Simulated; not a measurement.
# RbMnF₃: constrained or rigid moments?

RbMnF₃ in the cubic space group Pm3̄m; a = 4.232 Å. Both sets of couplings belong to the same antiferromagnetic state, computed with PBEsol+U (a plane-wave cutoff of 420 eV and 3 × 6 × 6 k-points for the magnetic cell of 10 atoms), with U = 4 eV on Mn d. One comes from small turns of the moments, whose directions were held while everything else could respond; the other from the magnetic force theorem: the moments turn rigidly by small angles and nothing else responds. Energies follow E = −Σ J(ij) e(i)·e(j) with each pair counted twice, so J > 0 favours parallel moments.

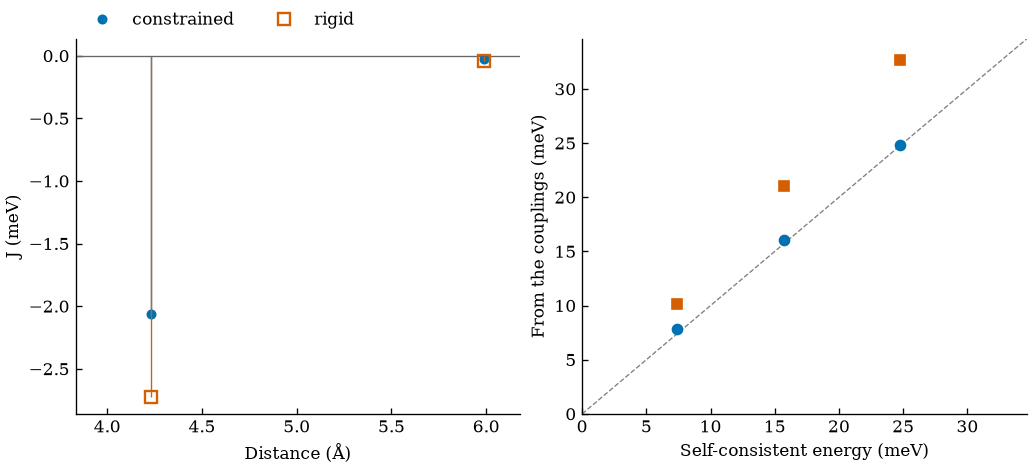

At 4.23 Å, where coupling is strongest, J is −2.07 meV with constrained and −2.72 meV with rigid moments. The second plot sets the energies of three other collinear orders, as the couplings predict them, against self-consistent runs (all per magnetic atom and from this state). The constrained set is off by 0.41 meV at most, the rigid one by 7.94 meV, and the constrained set is closer for every order. Rigid moments are the cheaper approximation; they can miss the size of a coupling and at times its sign. The measured Néel temperature is about 83.5 K (arXiv:2110.13026). The cell is a computed one from the Materials Project, not a measured one.

Measured cost of the runs behind these results (PBEsol+U, spin-polarised, RbMnF3, cutoff 420 eV), all on 4 threads of Intel Xeon Platinum 8488C (Sapphire Rapids), shared host:

| run | atoms | k-mesh | runs | wall time |
| --- | --- | --- | --- | --- |
| SCF | 5 | 6×6×6 | 1 | 7.3 s |
| SCF | 10 | 6×3×6 | 1 | 3.6 s |
| SCF | 10 | 6×6×3 | 1 | 2.9 s |
| SCF, exchange couplings and bands, from a saved state | 10 | 3×6×6 | 2 | 17 to 46 s each |

Each time is that of one step. Some steps read the files of earlier runs, which need not all be listed here.
